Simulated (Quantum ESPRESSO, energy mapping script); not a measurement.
# MnS (Browneite): J from the energies of magnetic orders

Wanted: the magnetic order of MnS (Browneite), its couplings and an estimate of its ordering temperature, by PBE+U (4 eV), QE, GBRV.

Method: PBE with U = 4 eV on Mn d, ortho-atomic projectors; plane waves, U on orthogonalised atomic orbitals unless named otherwise, collinear spin, no spin–orbit coupling, in Quantum ESPRESSO 7.5.

## 1. The structure

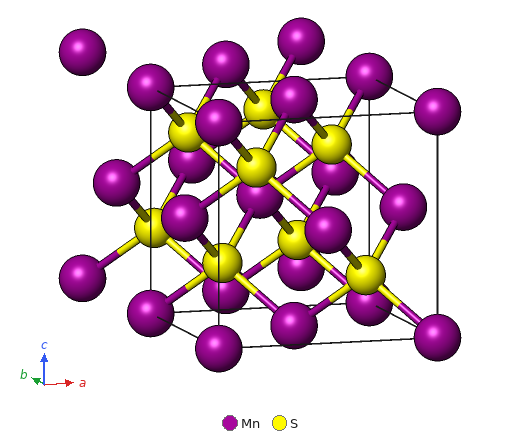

The cell as given, slightly off an axis (manganese purple, sulfur yellow). 1×2×1 cells are drawn. This picture shows the conventional cell, with its axes. Bonds to atoms that aren't drawn are left out. Some periodic images of atoms are drawn too.

A Hubbard U penalises fractional filling of the shell. It raises the cost of virtual hops to the neighbours, so couplings that rest on such hops usually weaken. These runs use Quantum ESPRESSO.

## 2. Parallel start in cell A (4 atoms)

Each cell gets its own parallel run on the same mesh, so that most of the mesh error cancels in the differences.

The potential files are GBRV's for PBE; pw.x takes the functional from them.

The input, pw.in:

```
&control
  calculation = 'scf'
  prefix = 'pw'
  outdir = './tmp/'
  pseudo_dir = './pseudo/'
  verbosity = 'low'
/
&system
  ibrav = 0
  nat = 4
  ntyp = 2
  ecutwfc = 45
  ecutrho = 360
  nbnd = 38
  occupations = 'smearing'
  smearing = 'fd'
  degauss = 0.00367493
  nspin = 2
  starting_magnetization(1) = 0.3000
/
&electrons
  conv_thr = 1.0e-08
  electron_maxstep = 120
  mixing_beta = 0.3
  mixing_mode = 'plain'
/
ATOMIC_SPECIES
  Mn 54.9380 Mn.upf
  S 32.0600 S.upf
CELL_PARAMETERS angstrom
  0.00000000 -2.80000000 -2.80000000
  0.00000000 2.80000000 -2.80000000
  5.60000000 0.00000000 0.00000000
ATOMIC_POSITIONS crystal
  Mn 0.50000000 0.50000000 0.50000000
  Mn 0.00000000 0.00000000 0.00000000
  S 0.00000000 0.50000000 0.75000000
  S 0.50000000 0.00000000 0.25000000
K_POINTS automatic
  5 5 4 0 0 0
HUBBARD {ortho-atomic}
U Mn-3d 4
```

Run with:

```
> OMP_NUM_THREADS=1 mpirun -n 4 pw.x -nk 4 -in pw.in > pw.out
```

Log:

```text
Program PWSCF v.7.5 starts
[...]
unit-cell volume          =     592.5578 (a.u.)^3
     number of atoms/cell      =            4
[...]
number of electrons       =        42.00
     number of Kohn-Sham states=           38
     kinetic-energy cutoff     =      45.0000  Ry
     charge density cutoff     =     360.0000  Ry
     scf convergence threshold =      1.0E-08
[...]
Exchange-correlation=  SLA  PW   PBX  PBC
[...]
Hubbard projectors: ortho-atomic
     Hubbard parameters of DFT+U (Dudarev formulation) in eV:
[...]
atomic species   magnetization
[...]
8 Sym. Ops. (no inversion) found
[...]
number of k points=    18  Fermi-Dirac smearing, width (Ry)=  0.0037
[...]
Number of occupied Hubbard levels =   10.0000
     Atomic wfc used for Hubbard projectors are orthogonalized
[...]
iteration #  1     ecut=    45.00 Ry     beta= 0.30
[...]
Number of occupied Hubbard levels =    9.9459
     total energy              =    -470.45642007 Ry
     estimated scf accuracy    <       1.03397065 Ry
     total magnetization       =    10.00 Bohr mag/cell
     absolute magnetization    =    10.00 Bohr mag/cell
     iteration #  2     ecut=    45.00 Ry     beta= 0.30
[...]
total energy              =    -470.63735584 Ry
     estimated scf accuracy    <       0.04784505 Ry
     total magnetization       =    10.00 Bohr mag/cell
     absolute magnetization    =    10.00 Bohr mag/cell
     iteration #  3     ecut=    45.00 Ry     beta= 0.30
[...]
total energy              =    -470.65336654 Ry
     estimated scf accuracy    <       0.01970124 Ry
     total magnetization       =    10.00 Bohr mag/cell
     absolute magnetization    =    10.00 Bohr mag/cell
     iteration #  4     ecut=    45.00 Ry     beta= 0.30
[...]
total energy              =    -470.65465271 Ry
     estimated scf accuracy    <       0.00254745 Ry
     total magnetization       =    10.00 Bohr mag/cell
     absolute magnetization    =    10.00 Bohr mag/cell
     iteration #  5     ecut=    45.00 Ry     beta= 0.30
[...]
total energy              =    -470.65507794 Ry
     estimated scf accuracy    <       0.00016473 Ry
     total magnetization       =    10.00 Bohr mag/cell
     absolute magnetization    =    10.00 Bohr mag/cell
     iteration #  6     ecut=    45.00 Ry     beta= 0.30
[...]
total energy              =    -470.65512314 Ry
     estimated scf accuracy    <       0.00003774 Ry
     total magnetization       =    10.00 Bohr mag/cell
     absolute magnetization    =    10.00 Bohr mag/cell
     iteration #  7     ecut=    45.00 Ry     beta= 0.30
[...]
total energy              =    -470.65513823 Ry
     estimated scf accuracy    <       0.00004555 Ry
     total magnetization       =    10.00 Bohr mag/cell
     absolute magnetization    =    10.00 Bohr mag/cell
     iteration #  8     ecut=    45.00 Ry     beta= 0.30
[...]
total energy              =    -470.65514817 Ry
     estimated scf accuracy    <       0.00000026 Ry
     total magnetization       =    10.00 Bohr mag/cell
     absolute magnetization    =    10.00 Bohr mag/cell
     iteration #  9     ecut=    45.00 Ry     beta= 0.30
[...]
total energy              =    -470.65514856 Ry
     estimated scf accuracy    <       0.00000008 Ry
     total magnetization       =    10.00 Bohr mag/cell
     absolute magnetization    =    10.00 Bohr mag/cell
     iteration # 10     ecut=    45.00 Ry     beta= 0.30
[...]
Magnetic moment per site  (integrated on atomic sphere of radius R)
     atom   1 (R=0.253)  charge= 12.9050  magn=  4.3634
     atom   2 (R=0.253)  charge= 12.9056  magn=  4.3637
     atom   3 (R=0.253)  charge=  4.2532  magn=  0.0494
     atom   4 (R=0.253)  charge=  4.2532  magn=  0.0494
     End of self-consistent calculation
     =================== HUBBARD OCCUPATIONS ===================
     ------------------------ ATOM    1 ------------------------
     Tr[ns(  1)] (up, down, total) =   4.95761  0.26095  5.21856
     Atomic magnetic moment for atom   1 =   4.69666
     SPIN  1
     eigenvalues:
       0.989  0.989  0.989  0.996  0.996
     eigenvectors (columns):
      -0.000 -0.000  0.000  0.500 -0.866
       0.000 -0.252  0.968 -0.000  0.000
       1.000  0.000 -0.000 -0.000 -0.000
      -0.000  0.000 -0.000 -0.866 -0.500
      -0.000  0.968  0.252  0.000  0.000
     occupation matrix ns (before diag.):
       0.996 -0.000  0.000  0.000  0.000
      -0.000  0.989 -0.000  0.000  0.000
       0.000 -0.000  0.989  0.000  0.000
       0.000  0.000  0.000  0.996 -0.000
[...]
SPIN  2
     eigenvalues:
[...]
eigenvectors (columns):
[...]
occupation matrix ns (before diag.):
[...]
------------------------ ATOM    2 ------------------------
     Tr[ns(  2)] (up, down, total) =   4.95761  0.26095  5.21856
     Atomic magnetic moment for atom   2 =   4.69666
     SPIN  1
     eigenvalues:
[...]
eigenvectors (columns):
[...]
occupation matrix ns (before diag.):
[...]
SPIN  2
     eigenvalues:
[...]
eigenvectors (columns):
[...]
occupation matrix ns (before diag.):
       0.022 -0.000 -0.000  0.000  0.000
      -0.000  0.072 -0.000  0.000  0.000
      -0.000 -0.000  0.072  0.000  0.000
       0.000  0.000  0.000  0.022 -0.000
       0.000  0.000  0.000 -0.000  0.072
     Number of occupied Hubbard levels =   10.4371
 ------ SPIN UP ------------
          k = 0.0000 0.0000 0.0000 (  2983 PWs)   bands (ev):
   -74.9949 -74.9948 -43.7252 -43.7232 -43.7232 -43.7219 -43.7218 -43.7218
    -6.2712  -5.4723   0.8030   1.0086   1.0086   1.0090   1.7479   1.7479
     1.9943   1.9945   2.1888   2.2625   3.3567   4.6491   4.6491   7.1680
     7.1680   7.1684   8.4441  10.0542  11.7157  13.2553  13.2553  13.2561
    16.6387  18.0282  18.0286  18.1645  18.1645  18.9170
          k = 0.1768 0.0000 0.0000 (  3015 PWs)   bands (ev):
   -74.9949 -74.9948 -43.7247 -43.7230 -43.7230 -43.7225 -43.7220 -43.7220
    -6.1599  -5.5941   0.8227   0.9558   1.0845   1.0845   1.5903   1.5903
     1.9474   1.9777   2.0224   2.1599   4.0442   5.0128   5.0128   6.3040
     6.7524   6.7524   9.5109  10.2659  11.8445  12.6968  13.7738  13.7738
    15.7406  16.3670  16.7715  16.7715  18.1266  18.7434
          k =-0.3536 0.0000-0.0000 (  2982 PWs)   bands (ev):
   -74.9949 -74.9949 -43.7236 -43.7236 -43.7225 -43.7225 -43.7225 -43.7225
    -5.8826  -5.8826   0.8665   0.8665   1.3009   1.3009   1.3009   1.3009
[...]
15.0596  15.0596  15.0596  15.0596  18.3996  18.3996
          k = 0.0000 0.1414-0.1414 (  2996 PWs)   bands (ev):
[...]
15.7880  16.3497  16.8021  17.1080  17.5142  19.1129
          k = 0.1768 0.1414-0.1414 (  3014 PWs)   bands (ev):
[...]
14.5740  15.5980  16.9434  17.3290  17.5216  18.5372
          k =-0.3536 0.1414-0.1414 (  3008 PWs)   bands (ev):
[...]
14.5248  14.5248  16.6856  16.6856  18.5407  18.5407
          k = 0.0000 0.2828-0.2828 (  3028 PWs)   bands (ev):
[...]
14.4402  14.9071  16.4062  17.5402  17.7644  18.9140
          k = 0.1768 0.2828-0.2828 (  3010 PWs)   bands (ev):
[...]
14.3456  14.8187  17.3956  18.1281  18.3028  18.5599
          k =-0.3536 0.2828-0.2828 (  3004 PWs)   bands (ev):
[...]
14.3694  14.3695  18.1724  18.1724  18.8280  18.8281
          k = 0.0000 0.0000-0.2828 (  3009 PWs)   bands (ev):
[...]
14.5502  14.9687  15.3630  18.2736  18.5498  20.1662
          k = 0.1768 0.0000-0.2828 (  3025 PWs)   bands (ev):
[...]
k =-0.3536 0.0000-0.2828 (  3034 PWs)   bands (ev):
[...]
k = 0.0000 0.1414-0.4243 (  3027 PWs)   bands (ev):
[...]
k = 0.1768 0.1414-0.4243 (  3028 PWs)   bands (ev):
[...]
k =-0.3536 0.1414-0.4243 (  3016 PWs)   bands (ev):
[...]
k = 0.0000 0.0000-0.5657 (  3048 PWs)   bands (ev):
[...]
k = 0.1768 0.0000-0.5657 (  3029 PWs)   bands (ev):
[...]
k =-0.3536 0.0000-0.5657 (  3028 PWs)   bands (ev):
[...]
------ SPIN DOWN ----------
          k = 0.0000 0.0000 0.0000 (  2983 PWs)   bands (ev):
[...]
k = 0.1768 0.0000 0.0000 (  3015 PWs)   bands (ev):
[...]
k =-0.3536 0.0000-0.0000 (  2982 PWs)   bands (ev):
[...]
k =-0.3536 0.1414-0.1414 (  3008 PWs)   bands (ev):
[...]
k =-0.3536 0.2828-0.2828 (  3004 PWs)   bands (ev):
[...]
k = 0.1768 0.0000-0.2828 (  3025 PWs)   bands (ev):
[...]
k =-0.3536 0.0000-0.2828 (  3034 PWs)   bands (ev):
[...]
k = 0.0000 0.1414-0.4243 (  3027 PWs)   bands (ev):
[...]
k = 0.1768 0.1414-0.4243 (  3028 PWs)   bands (ev):
[...]
15.8977  16.3065  18.0554  18.4019  19.6891  19.7124
          k =-0.3536 0.1414-0.4243 (  3016 PWs)   bands (ev):
[...]
15.7850  15.7850  18.6925  18.6926  19.5989  19.5990
          k = 0.0000 0.0000-0.5657 (  3048 PWs)   bands (ev):
[...]
17.3391  18.1201  18.1202  19.0720  19.5118  20.3269
          k = 0.1768 0.0000-0.5657 (  3029 PWs)   bands (ev):
[...]
10.7915  10.8467  12.9014  13.0054  13.9679  14.2064  15.5553  16.4164
    16.8853  17.3455  18.1891  18.3264  19.7321  20.3182
          k =-0.3536 0.0000-0.5657 (  3028 PWs)   bands (ev):
   -69.8689 -69.8689 -38.7116 -38.7116 -38.7105 -38.7105 -38.7093 -38.7093
    -5.1670  -5.1670   3.0797   3.0798   3.4109   3.4109   4.3041   4.3041
     8.8944   8.8944   9.6853   9.6853  10.2607  10.2607  10.6402  10.6402
    11.0306  11.0306  13.7560  13.7561  14.1556  14.1557  14.9333  14.9333
    16.4173  16.4173  18.6286  18.6287  19.6065  19.6065
     the Fermi energy is     7.8108 ev
!    total energy              =    -470.65514872 Ry
     estimated scf accuracy    <          3.5E-09 Ry
     smearing contrib. (-TS)   =      -0.00000001 Ry
     internal energy E=F+TS    =    -470.65514871 Ry
     The total energy is F=E-TS. E is the sum of the following terms:
     one-electron contribution =    -315.49792561 Ry
     hartree contribution      =     168.64816617 Ry
     xc contribution           =     -70.45195156 Ry
     ewald contribution        =    -253.43760863 Ry
     Hubbard energy            =       0.08417091 Ry
     total magnetization       =    10.00 Bohr mag/cell
     absolute magnetization    =    10.00 Bohr mag/cell
     convergence has been achieved in  10 iterations
=------------------------------------------------------------------------------=
   JOB DONE.
=------------------------------------------------------------------------------=
```

It took 17 s on 4 MPI ranks of Arm Neoverse V2, shared host; peak memory 0.46 GiB.

Spin moment in the sphere by atom:

```csv
atom,spin moment in the sphere (μB)
Mn1,4.36
Mn2,4.36
S3,0.05
S4,0.05
```

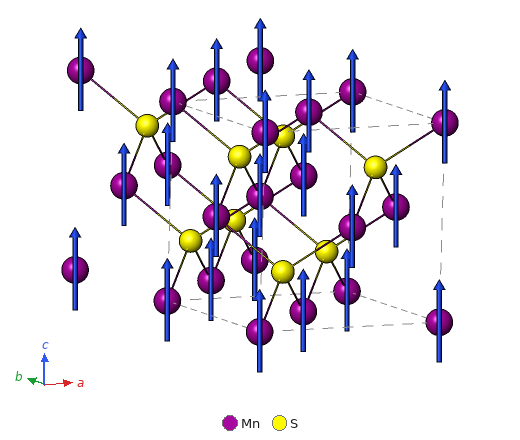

Spin moment in the sphere as arrows, the longest 4.36 μB. Up and down stand for the sign. Arrows give size and sign along the axis of quantisation, drawn up and down the page. Bonds to atoms that aren't drawn are left out. 1×2×1 conventional cells are drawn. Some periodic images of atoms are drawn too.

The run ends ferromagnetic.

## 3. Order 2: compensated +−, cell A of 4 atoms

This order reverses 8 of the 12 neighbours at 3.96 Å, 0 of the 6 neighbours at 5.60 Å and 16 of the 24 neighbours at 6.86 Å, counted for an average magnetic atom.

Changes to pw.in since step 2:

```diff
@@ -10,6 +10,6 @@
   nat = 4
-  ntyp = 2
+  ntyp = 3
   ecutwfc = 45
   ecutrho = 360
-  nbnd = 38
+  nbnd = 33
   occupations = 'smearing'
@@ -19,2 +19,3 @@
   starting_magnetization(1) = 0.3000
+  starting_magnetization(2) = -0.3000
 /
@@ -27,3 +28,4 @@
 ATOMIC_SPECIES
-  Mn 54.9380 Mn.upf
+  Mn1 54.9380 Mn.upf
+  Mn2 54.9380 Mn.upf
   S 32.0600 S.upf
@@ -34,4 +36,4 @@
 ATOMIC_POSITIONS crystal
-  Mn 0.50000000 0.50000000 0.50000000
-  Mn 0.00000000 0.00000000 0.00000000
+  Mn1 0.50000000 0.50000000 0.50000000
+  Mn2 0.00000000 0.00000000 0.00000000
   S 0.00000000 0.50000000 0.75000000
@@ -41,2 +43,3 @@
 HUBBARD {ortho-atomic}
-U Mn-3d 4
+U Mn1-3d 4
+U Mn2-3d 4
```

Log:

```text
[banner, memory and clock lines left out]
Program PWSCF v.7.5 starts
[...]
unit-cell volume          =     592.5578 (a.u.)^3
     number of atoms/cell      =            4
[...]
number of electrons       =        42.00
     number of Kohn-Sham states=           33
     kinetic-energy cutoff     =      45.0000  Ry
     charge density cutoff     =     360.0000  Ry
     scf convergence threshold =      1.0E-08
[...]
Exchange-correlation=  SLA  PW   PBX  PBC
[...]
Hubbard projectors: ortho-atomic
     Hubbard parameters of DFT+U (Dudarev formulation) in eV:
[...]
atomic species   magnetization
[...]
8 Sym. Ops. (no inversion) found
[...]
number of k points=    18  Fermi-Dirac smearing, width (Ry)=  0.0037
[...]
Number of occupied Hubbard levels =   10.0000
     Atomic wfc used for Hubbard projectors are orthogonalized
[...]
iteration #  1     ecut=    45.00 Ry     beta= 0.30
[...]
Number of occupied Hubbard levels =    9.9512
     total energy              =    -470.45413060 Ry
     estimated scf accuracy    <       1.07680018 Ry
     total magnetization       =     0.00 Bohr mag/cell
     absolute magnetization    =     9.50 Bohr mag/cell
     iteration #  2     ecut=    45.00 Ry     beta= 0.30
[...]
total energy              =    -470.64998492 Ry
     estimated scf accuracy    <       0.04652335 Ry
     total magnetization       =     0.00 Bohr mag/cell
     absolute magnetization    =     9.61 Bohr mag/cell
     iteration #  3     ecut=    45.00 Ry     beta= 0.30
[...]
total energy              =    -470.66747837 Ry
     estimated scf accuracy    <       0.02168743 Ry
     total magnetization       =     0.00 Bohr mag/cell
     absolute magnetization    =     9.60 Bohr mag/cell
[...]
total energy              =    -470.67044743 Ry
[...]
iteration # 11     ecut=    45.00 Ry     beta= 0.30
[...]
total energy              =    -470.67044738 Ry
     estimated scf accuracy    <       0.00000023 Ry
     total magnetization       =     0.00 Bohr mag/cell
     absolute magnetization    =     9.66 Bohr mag/cell
     iteration # 12     ecut=    45.00 Ry     beta= 0.30
[...]
Magnetic moment per site  (integrated on atomic sphere of radius R)
     atom   1 (R=0.253)  charge= 12.9106  magn=  4.2924
     atom   2 (R=0.253)  charge= 12.9112  magn= -4.2927
     atom   3 (R=0.253)  charge=  4.2452  magn= -0.0000
[...]
eigenvectors (columns):
[...]
occupation matrix ns (before diag.):
[...]
------------------------ ATOM    2 ------------------------
     Tr[ns(  2)] (up, down, total) =   0.30747  4.94715  5.25462
     Atomic magnetic moment for atom   2 =  -4.63968
     SPIN  1
     eigenvalues:
[...]
eigenvectors (columns):
[...]
occupation matrix ns (before diag.):
[...]
SPIN  2
     eigenvalues:
[...]
eigenvectors (columns):
[...]
occupation matrix ns (before diag.):
[...]
-0.000  0.000  0.000  0.995 -0.000
       0.000  0.000  0.000 -0.000  0.986
     Number of occupied Hubbard levels =   10.5092
 ------ SPIN UP ------------
          k = 0.0000 0.0000 0.0000 (  2983 PWs)   bands (ev):
   -74.9339 -69.8760 -43.6685 -43.6591 -43.6591 -38.7177 -38.7177 -38.7137
    -6.1916  -5.3370   1.2562   1.4008   1.4008   1.6015   2.1519   3.1349
     4.1797   4.1797   5.6864   6.0484   6.0484   8.8362   9.5284   9.7782
[...]
16.9287
          k = 0.1768 0.0000 0.0000 (  3015 PWs)   bands (ev):
[...]
16.1344
          k =-0.3536 0.0000-0.0000 (  2982 PWs)   bands (ev):
[...]
15.8347
          k = 0.0000 0.1414-0.1414 (  2996 PWs)   bands (ev):
[...]
k = 0.1768 0.1414-0.1414 (  3014 PWs)   bands (ev):
[...]
k =-0.3536 0.1414-0.1414 (  3008 PWs)   bands (ev):
[...]
k = 0.0000 0.2828-0.2828 (  3028 PWs)   bands (ev):
[...]
k =-0.3536 0.2828-0.2828 (  3004 PWs)   bands (ev):
[...]
------ SPIN DOWN ----------
          k = 0.0000 0.0000 0.0000 (  2983 PWs)   bands (ev):
[...]
k = 0.1768 0.0000 0.0000 (  3015 PWs)   bands (ev):
[...]
k =-0.3536 0.1414-0.4243 (  3016 PWs)   bands (ev):
[...]
k = 0.0000 0.0000-0.5657 (  3048 PWs)   bands (ev):
[...]
k = 0.1768 0.0000-0.5657 (  3029 PWs)   bands (ev):
[...]
16.4577
          k =-0.3536 0.0000-0.5657 (  3028 PWs)   bands (ev):
[...]
2.9817   3.7176   4.0594   4.6087   4.7781   9.4542   9.5337  10.1326
    10.2726  10.5499  12.8740  12.9585  13.0445  14.0110  14.1558  14.7572
    15.9079
     the Fermi energy is     7.2719 ev
!    total energy              =    -470.67044745 Ry
     estimated scf accuracy    <          2.1E-09 Ry
     smearing contrib. (-TS)   =      -0.00000000 Ry
     internal energy E=F+TS    =    -470.67044745 Ry
     The total energy is F=E-TS. E is the sum of the following terms:
     one-electron contribution =    -315.59006631 Ry
     hartree contribution      =     168.67551161 Ry
     xc contribution           =     -70.41736068 Ry
     ewald contribution        =    -253.43760863 Ry
     Hubbard energy            =       0.09907654 Ry
     total magnetization       =     0.00 Bohr mag/cell
     absolute magnetization    =     9.66 Bohr mag/cell
     convergence has been achieved in  12 iterations
```

The job ended after 19 s (4 MPI ranks; peak memory 0.63 GiB).

Spin moment in the sphere by atom:

```csv
atom,spin moment in the sphere (μB)
Mn1,4.29
Mn2,-4.29
S3,0.00
S4,0.00
```

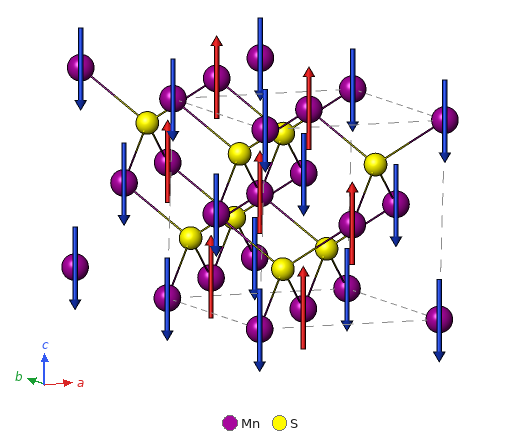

Spin moment in the sphere as arrows, the longest 4.29 μB. Up and down stand for the sign. Arrows give size and sign along the axis of quantisation, drawn up and down the page. The two directions have two colours. Bonds to atoms that aren't drawn are left out. 1×2×1 conventional cells are drawn. Some periodic images of atoms are drawn too.

The run ends antiferromagnetic, 104.08 meV a magnetic atom below the parallel order of its cell.

## 4. Parallel start in cell B (4 atoms)

The parallel order again, as the reference for this cell.

This run holds the same structure in another cell (c 5.600 → 6.859 Å, α 90.0 → 73.2°, β 90.0 → 73.2°, γ 90.0 → 60.0°).

The input, pw.in:

```
&control
  calculation = 'scf'
  prefix = 'pw'
  outdir = './tmp/'
  pseudo_dir = './pseudo/'
  verbosity = 'low'
/
&system
  ibrav = 0
  nat = 4
  ntyp = 2
  ecutwfc = 45
  ecutrho = 360
  nbnd = 38
  occupations = 'smearing'
  smearing = 'fd'
  degauss = 0.00367493
  nspin = 2
  starting_magnetization(1) = 0.3000
/
&electrons
  conv_thr = 1.0e-08
  electron_maxstep = 120
  mixing_beta = 0.3
  mixing_mode = 'plain'
/
ATOMIC_SPECIES
  Mn 54.9380 Mn.upf
  S 32.0600 S.upf
CELL_PARAMETERS angstrom
  0.00000000 -2.80000000 -2.80000000
  -2.80000000 0.00000000 -2.80000000
  2.80000000 2.80000000 -5.60000000
ATOMIC_POSITIONS crystal
  Mn 0.50000000 0.50000000 0.50000000
  Mn 0.00000000 0.00000000 0.00000000
  S 0.12500000 0.12500000 0.62500000
  S 0.62500000 0.62500000 0.12500000
K_POINTS automatic
  6 6 6 0 0 0
HUBBARD {ortho-atomic}
U Mn-3d 4
```

Log:

```text
[banner, memory and clock lines left out]
Program PWSCF v.7.5 starts
[...]
unit-cell volume          =     592.5578 (a.u.)^3
     number of atoms/cell      =            4
[...]
number of electrons       =        42.00
     number of Kohn-Sham states=           38
     kinetic-energy cutoff     =      45.0000  Ry
     charge density cutoff     =     360.0000  Ry
[...]
The total energy is F=E-TS. E is the sum of the following terms:
     one-electron contribution =    -315.49617270 Ry
     hartree contribution      =     168.64580383 Ry
     xc contribution           =     -70.45148581 Ry
     ewald contribution        =    -253.43760863 Ry
     Hubbard energy            =       0.08416909 Ry
     total magnetization       =    10.00 Bohr mag/cell
     absolute magnetization    =    10.00 Bohr mag/cell
     convergence has been achieved in  10 iterations
[key lines of the parts left out:]
!    total energy              =    -470.65529422 Ry
the Fermi energy is     7.7984 ev
```

The job ended after 31 s (4 MPI ranks; peak memory 0.64 GiB).

The run ends ferromagnetic. For each magnetic atom its energy differs from the parallel run of the first cell by -0.99 meV, an error that one common reference would have brought in.

[end of part 1 of 2]

[Logs and program files are shortened in this print: banners, set-up blocks, solver, clock and traceback lines can be left out without a mark of their own.]

[Logs are printed without paths, hosts, clocks, repeated set-up lines and the standing remarks that a program may print on its own settings, such as how far it seeks lower states.]

[Hosts, paths, dates, database ids (printed as entryN), source tags and the programs' standing remarks are cut or masked in the printed files.]

[Where a cell is said to come from a database of computed structures, the database is the Materials Project.]
